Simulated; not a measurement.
The system is EuRu2Pb2, space group I4/mmm.

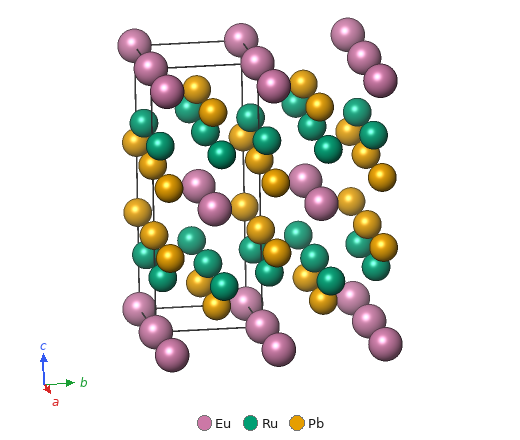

The structure (europium pink, ruthenium teal, lead orange). 2×2×1 conventional cells are drawn. Some periodic images of atoms are drawn too.

```cif
data_structure
_symmetry_space_group_name_H-M 'P 1'
_symmetry_Int_Tables_number 1
_cell_length_a 6.6278
_cell_length_b 6.6278
_cell_length_c 6.6278
_cell_angle_alpha 139.272
_cell_angle_beta 139.272
_cell_angle_gamma 58.960
_cell_volume 122.76
loop_
_atom_site_label
_atom_site_type_symbol
_atom_site_fract_x
_atom_site_fract_y
_atom_site_fract_z
_atom_site_occupancy
Eu1 Eu 0.00000 0.00000 0.00000 1
Ru2 Ru 0.75000 0.25000 0.50000 1
Ru3 Ru 0.25000 0.75000 0.50000 1
Pb4 Pb 0.36711 0.36711 0.00000 1
Pb5 Pb 0.63289 0.63289 0.00000 1
```

Level of theory: PBE with U = 3.6 eV on Eu f; plane-wave spin-polarised DFT, collinear, default PAW files, self-consistent single point. Run with cutoff 420 eV, 10×10×10 k-mesh, Fermi-Dirac occupations, smearing width 0.1 eV, initial order ferro +, supercell matrix ([1, 0, 0], [0, 1, 0], [0, 0, 1]), start orbitals atoms, starting moments 7 0 0 0 0 μB. The run is spin-polarised. Functional: PBE with U = 3.6 eV on Eu f. The 4f shell is half filled, so it carries no orbital moment to first order.

Give the site moment at this level of theory.

By Hund's rule a half-filled 4f shell holds seven parallel spins, so Eu carries about 7 μB. The site moments add up to 6.84 μB, near the cell's 7.00 μB; the rest lies between the atoms. Symmetry leaves 3 kinds of site among the 5 atoms, and equivalent atoms carry values of equal size. Of the site moment by atom, the largest in size is 6.97 μB, on Eu1.

Site moment by atom:

| atom | site moment (μB) |
| --- | --- |
| Eu1 | 6.97 |
| Ru2 | -0.06 |
| Ru3 | -0.06 |
| Pb4 | 0.00 |
| Pb5 | 0.00 |

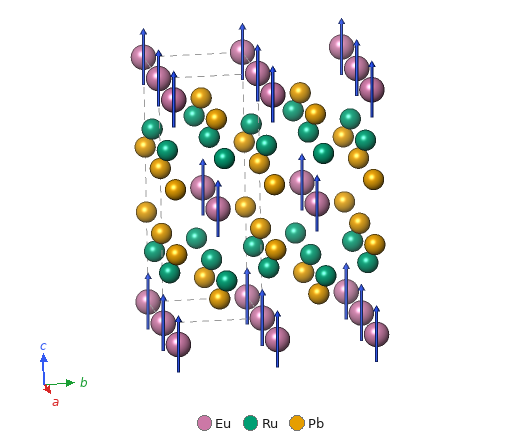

Site moment as arrows, the longest 6.97 μB. Up and down stand for the sign. Arrows give size and sign along the axis of quantisation, drawn up and down the page. 2×2×1 conventional cells are drawn.

Run time: 2.2 min on 2 threads of Arm Neoverse V1, shared host (SCF, PBE+U, spin-polarised, EuRu2Pb2, 5 atoms, k-mesh 10×10×10, cutoff 420 eV).

[Logs and program files are shortened in this print: banners, set-up blocks, solver, clock and traceback lines can be left out without a mark of their own.]

[Logs are printed without paths, hosts, clocks, repeated set-up lines and the standing remarks that a program may print on its own settings, such as how far it seeks lower states.]

[Hosts, paths, dates, database ids (printed as entryN), source tags and the programs' standing remarks are cut or masked in the printed files.]

[Where a cell is said to come from a database of computed structures, the database is the Materials Project.]
